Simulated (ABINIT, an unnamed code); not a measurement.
## A GW chain in ABINIT: CdTe (F-43m)

How does a plane-wave GW calculation on CdTe (F-43m) run from the first input to the gap?

Method: PBE and many-body steps on it, plane waves, in ABINIT 10.8.3.

**The experiments to reproduce.**

- Gap 1.48 ± 0.02 eV: direct optical gap from Tauc analysis, 1.5 h deposition; UV-vis diffuse reflectance; film (electrodeposited 1.5 h on FTO, Te-rich) (“Electrodeposition of CdTe Thin Films for Solar Energy Water Splitting”, 2020, pmc:7177234).

- Gap 1.592 eV: near-band-edge L1 bound-exciton energy extrapolated to 0 K (Varshni), slightly below the true gap; temperature-dependent photoluminescence; 0 K; bulk crystal (vertical Bridgman single crystal) (“Photoluminescence characteristics of Cd1-xMnxTe single crystals grown by the vertical Bridgman method”, 2012, pmc:3275455).

- Gap 1.32 ± 0.02 eV: direct optical gap from Tauc analysis, 2.5 h deposition; UV-vis diffuse reflectance; film (electrodeposited 2.5 h on FTO, nearly stoichiometric) (“Electrodeposition of CdTe Thin Films for Solar Energy Water Splitting”, 2020, pmc:7177234).

## 1. The structure

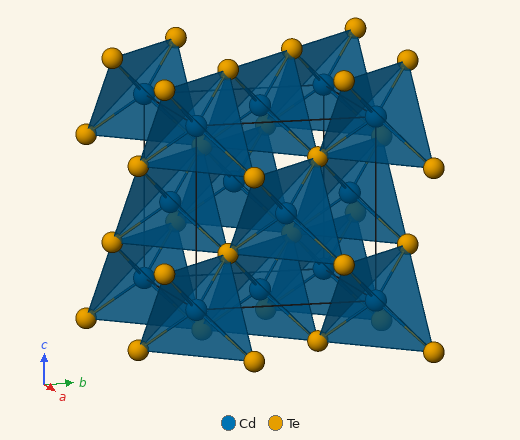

Start, viewed slightly off an axis; cadmium blue, tellurium orange. This picture shows the conventional cell, with its axes. Some periodic images of atoms are drawn too.

Structure file:

```cif
data_structure
_symmetry_space_group_name_H-M 'F-43m'
_symmetry_Int_Tables_number 216
_cell_length_a 6.4800
_cell_length_b 6.4800
_cell_length_c 6.4800
_cell_angle_alpha 90.000
_cell_angle_beta 90.000
_cell_angle_gamma 90.000
_cell_volume 272.10
loop_
_atom_site_label
_atom_site_type_symbol
_atom_site_symmetry_multiplicity
_atom_site_Wyckoff_symbol
_atom_site_fract_x
_atom_site_fract_y
_atom_site_fract_z
_atom_site_occupancy
Cd1 Cd 4 a 0.00000 0.00000 0.00000 1
Te1 Te 4 d 0.25000 0.25000 0.75000 1
```

The cell and positions come from the Crystallography Open Database and are kept as given unless a step says otherwise. Spin-orbit coupling is left out unless a step names it.

## 2. Ground state

This step: ABINIT 10.8.3; DFT, PBE, plane waves, norm-conserving pseudopotentials.

The ground-state density comes first.

File run.abi:

```
acell 3*1.0 Angstrom
rprim 
  0.000000000000 3.240000000000 3.240000000000
  3.240000000000 0.000000000000 3.240000000000
  3.240000000000 3.240000000000 0.000000000000
ntypat 2
znucl 48 52
natom 2
typat 1 2
xred 
  0.000000000000 0.000000000000 0.000000000000
  0.250000000000 0.250000000000 0.250000000000
pp_dirpath "pseudos"
pseudos "Cd.upf, Te.upf"
ecut 47
ngkpt 6 6 6
nshiftk 1
shiftk 0 0 0
kptopt 1
chksymbreak 0
nband 27
occopt 1
tolvrs 1e-10
nstep 60
prtwf 0
optforces 0
optstress 0
indata_prefix "in"
outdata_prefix "out"
tmpdata_prefix "tmp"
```

The run is started by

```
> OMP_NUM_THREADS=1 mpirun -n 8 abinit run.abi > log
```

Numbers of over 12 decimals in the logs are rounded to 6 here.

Log:

```text
.Version 10.8.3 of ABINIT. v10.8.2 released Aug 2026.

 Symmetries : space group F-4 3 m (#216); Bravais cF (face-center cubic)
================================================================================
 Values of the parameters that define the memory need of the present run
     intxc =       0    ionmov =       0      iscf =       7    lmnmax =       8
     lnmax =       8     mgfft =      54  mpssoang =       4    mqgrid =    3001
     natom =       2  nloc_mem =       1    nspden =       1   nspinor =       1
    nsppol =       1      nsym =      24    n1xccc =    2501    ntypat =       2
    occopt =       1   xclevel =       2
-    mband =          27        mffmem =           1         mkmem =           2
       mpw =        7099          nfft =      157464          nkpt =          16
================================================================================
  Rough estimation (10% accuracy) of disk space for files :
================================================================================

--------------------------------------------------------------------------------
------------- Echo of variables that govern the present computation ------------
--------------------------------------------------------------------------------
 -outvars: echo values of preprocessed input variables --------
            acell      1.8897261259E+00  1.8897261259E+00  1.8897261259E+00 Bohr

      chksymbreak           0
             ecut      4.70000000E+01 Hartree
-          fftalg         312

              ixc     -101130
              kpt      0.00000000E+00  0.00000000E+00  0.00000000E+00
                       1.66666667E-01  0.00000000E+00  0.00000000E+00
                       3.33333333E-01  0.00000000E+00  0.00000000E+00
                       5.00000000E-01  0.00000000E+00  0.00000000E+00
                       1.66666667E-01  1.66666667E-01  0.00000000E+00
                       3.33333333E-01  1.66666667E-01  0.00000000E+00
                       5.00000000E-01  1.66666667E-01  0.00000000E+00
                      -3.33333333E-01  1.66666667E-01  0.00000000E+00
                      -1.66666667E-01  1.66666667E-01  0.00000000E+00
   [... 5 further rows ...]
                      -3.33333333E-01  3.33333333E-01  1.66666667E-01
                      -3.33333333E-01  5.00000000E-01  1.66666667E-01
         kptrlatt        6    0    0      0    6    0      0    0    6
          kptrlen      5.19529396E+01
P           mkmem           2
            natom           2
            nband          27
            ngfft          54      54      54
             nkpt          16
            nstep          60
             nsym          24
           ntypat           2
              occ      2.000000  2.000000  2.000000  2.000000  2.000000  2.000000
                       2.000000  2.000000  2.000000  2.000000  2.000000  2.000000
                       2.000000  2.000000  2.000000  2.000000  2.000000  2.000000
                       2.000000  2.000000  2.000000  2.000000  0.000000  0.000000
[...]
optforces           0
        optstress           0
            prtwf           0
            rprim      0.0000000000E+00  3.2400000000E+00  3.2400000000E+00
[...]
spgroup         216

           tolvrs      1.00000000E-10

             xred      0.0000000000E+00  0.0000000000E+00  0.0000000000E+00
[...]
znucl       48.00000   52.00000

================================================================================

 chkinp: Checking input parameters for consistency.

================================================================================
== DATASET  1 ==================================================================
-   mpi_nproc: 8, omp_nthreads: 1 (-1 if OMP is not activated)

--- !DatasetInfo
iteration_state: {dtset: 1, }
dimensions: {natom: 2, nkpt: 16, mband: 27, nsppol: 1, nspinor: 1, nspden: 1, mpw: 7099, }
cutoff_energies: {ecut:  47.0, pawecutdg:  -1.0, }
electrons: {nelect:   4.40000000E+01, charge:   0.00000000E+00, occopt:   1.00000000E+00, tsmear:   1.00000000E-02, }

 Real(R)+Recip(G) space primitive vectors, cartesian coordinates (Bohr,Bohr^-1):
 R(1)=  0.0000000  6.1227126  6.1227126  G(1)= -0.0816631  0.0816631  0.0816631
 R(2)=  6.1227126  0.0000000  6.1227126  G(2)=  0.0816631 -0.0816631  0.0816631
 R(3)=  6.1227126  6.1227126  0.0000000  G(3)=  0.0816631  0.0816631 -0.0816631
 Unit cell volume ucvol=  4.5905173E+02 bohr^3
 Angles (23,13,12)=  6.00000000E+01  6.00000000E+01  6.00000000E+01 degrees

 getcut: wavevector=  0.0000  0.0000  0.0000  ngfft=  54  54  54
         ecut(hartree)=     47.000   => boxcut(ratio)=   2.02148

--- Pseudopotential description ------------------------------------------------
- Cd Generated using ONCVPSP code by D. R. Hamann
- 48.00000  20.00000  171031                  znucl, zion, pspdat
12 -101130 2 -1 1368                          pspcod,pspxc,lmax,lloc,mmax
     nproj     2     2     2     0
  pspatm : epsatm=   19.67729986
         --- l  ekb(1:nproj) -->
[...]
pspatm: atomic psp has been read  and splines computed

- Te Generated using ONCVPSP code by D. R. Hamann
- 52.00000  24.00000  220131                  znucl, zion, pspdat
12 -101130 3 -1 1294                          pspcod,pspxc,lmax,lloc,mmax
     nproj     2     2     2     2
  pspatm : epsatm=   28.89495404
         --- l  ekb(1:nproj) -->
[...]
pspatm: atomic psp has been read  and splines computed

   2.13717917E+03                                ecore*ucvol(ha*bohr**3)
--------------------------------------------------------------------------------

_setup2: Arith. and geom. avg. npw (full set) are    7068.301    7068.284

================================================================================

--- !BeginCycle
iteration_state: {dtset: 1, }
solver: {iscf: 7, nstep: 60, nline: 4, wfoptalg: 0, }
tolerances: {tolvrs: 1.00E-10, }

     iter   Etot(hartree)      deltaE(h)  residm     vres2
 ETOT  1  -455.01451075098    -4.550E+02 5.250E-01 3.250E+02
 ETOT  2  -455.67603146776    -6.615E-01 1.543E-02 1.512E+02
 ETOT  3  -455.69372177424    -1.769E-02 7.941E-04 3.237E+00
 ETOT  4  -455.69383783588    -1.161E-04 1.955E-04 1.309E+00
 ETOT  5  -455.69391768051    -7.984E-05 9.521E-05 1.957E-01
 ETOT  6  -455.69394047356    -2.279E-05 6.636E-05 1.669E-02
 ETOT  7  -455.69394135313    -8.796E-07 4.673E-05 7.624E-04
 ETOT  8  -455.69394139116    -3.802E-08 3.583E-05 2.327E-05
 ETOT  9  -455.69394139298    -1.818E-09 2.608E-05 1.724E-06
 ETOT 10  -455.69394139315    -1.754E-10 2.059E-05 8.402E-08
 ETOT 11  -455.69394139315     5.741E-12 1.461E-05 2.478E-09
 ETOT 12  -455.69394139313     1.478E-11 1.183E-05 2.398E-11

 At SCF step   12       vres2   =  2.40E-11 < tolvrs=  1.00E-10 =>converged.

--- !ResultsGS
iteration_state: {dtset: 1, }
comment   : Summary of ground state results
lattice_vectors:
- [  0.0000000,   6.1227126,   6.1227126, ]
- [  6.1227126,   0.0000000,   6.1227126, ]
- [  6.1227126,   6.1227126,   0.0000000, ]
lattice_lengths: [   8.65882,    8.65882,    8.65882, ]
lattice_angles: [ 60.000,  60.000,  60.000, ] # degrees, (23, 13, 12)
lattice_volume:   4.5905173E+02
convergence: {deltae:  1.478E-11, res2:  2.398E-11, residm:  1.183E-05, diffor:  0.000E+00, }
etotal    :  -4.55693941E+02
entropy   :   0.00000000E+00
fermie    :   1.98221920E-01
cartesian_stress_tensor: null
pressure_GPa: null
xred      :
- [  0.0000E+00,   0.0000E+00,   0.0000E+00, Cd]
- [  2.5000E-01,   2.5000E-01,   2.5000E-01, Te]
cartesian_forces: null
force_length_stats: {min: null, max: null, mean: null, }

 Integrated electronic density in atomic spheres:
 ------------------------------------------------
 Atom  Sphere_radius  Integrated_density
    1        2.00000         17.16315695
    2        2.00000         19.94816551
================================================================================

 ----iterations are completed or convergence reached----

 Mean square residual over all n,k,spin=   27.379E-09; max=  11.825E-06
 reduced coordinates (array xred) for    2 atoms
       0.000000000000      0.000000000000      0.000000000000
       0.250000000000      0.250000000000      0.250000000000
 rms dE/dt=  0.0000E+00; max dE/dt=  0.0000E+00; dE/dt below (all hartree)
    1       0.000000000000      0.000000000000      0.000000000000
    2       0.000000000000      0.000000000000      0.000000000000

 cartesian coordinates (angstrom) at end:
    1      0.000000     0.000000     0.000000
    2      1.620000     1.620000     1.620000
 length scales=  1.889726125908  1.889726125908  1.889726125908 bohr
              =  1.000000000000  1.000000000000  1.000000000000 angstroms
 prteigrs : about to open file out_EIG
 Fermi (or HOMO) energy (hartree) =   0.19822   Average Vxc (hartree)=  -0.33179
 Eigenvalues (hartree) for nkpt=  16  k points:
 kpt#   1, nband= 27, wtk=  0.00463, kpt=  0.0000  0.0000  0.0000 (reduced coord)
  -5.63480   -3.79831   -3.79831   -3.79831   -3.55711   -2.12531   -2.12531   -2.12531
  -1.12571   -1.12571   -1.12571   -1.12542   -1.12542   -0.21246   -0.10626   -0.10626
  -0.10626   -0.09670   -0.09670    0.19822    0.19822    0.19822    0.22653    0.36807
   0.36807    0.36807    0.47246
 prteigrs : prtvol=0 or 1, do not print more k-points.

--- !EnergyTerms
iteration_state     : {dtset: 1, }
comment             : Components of total free energy in Hartree
kinetic             :  1.56465594521762E+02
hartree             :  1.70310574388538E+02
xc                  : -6.03547126857411E+01
Ewald energy        : -2.14148704060345E+02
psp_core            :  4.65563907701293E+00
local_psp           : -5.08624947885488E+02
non_local_psp       : -3.99738474886975E+00
total_energy        : -4.55693941393132E+02
total_energy_eV     : -1.24000638492019E+04
band_energy         : -6.58421566859635E+01

== END DATASET(S) ==============================================================
================================================================================

 -outvars: echo values of variables after computation  --------
           etotal     -4.5569394139E+02
            nband          27
             nkpt          16
          spgroup         216
 [... the other variables as echoed above ...]

 Calculation completed.
```

The job ended after 38 s (8 MPI ranks of Arm Neoverse N1, shared host; peak memory 0.88 GiB).

This step gave:

```
total energy               : -12400.0638 eV
gap                        : 0.7704 eV
k of the valence top       : 0, 0, 0
k of the conduction bottom : 0, 0, 0
least direct gap           : 0.7704 eV
```

The gap is direct, at Γ.

(Part 1 of 3 ends here.)

[Paths, hosts, dates, memory and timing lines, banners, echoed tables and standing remarks are left out of the program output.]

[Logs are printed without paths, hosts, clocks, repeated set-up lines and the standing remarks that a program may print on its own settings, such as how far it seeks lower states.]

[Runs of the session that timed out or met a known fault of the program may be left out.]

[Hosts, paths, dates, database ids (printed as entryN), source tags and the programs' standing remarks are cut or masked in the printed files.]

[G0W0 gaps are taken among the corrected bands and points alone; a level outside them can change the order at an edge.]

[Where the unnamed code stands beside ABINIT at settings called matched, ABINIT's density can come from a denser mesh and the files from another edition; pairs whose starting gaps differed by over 0.03 eV were left out, so agreement reads better than it is.]
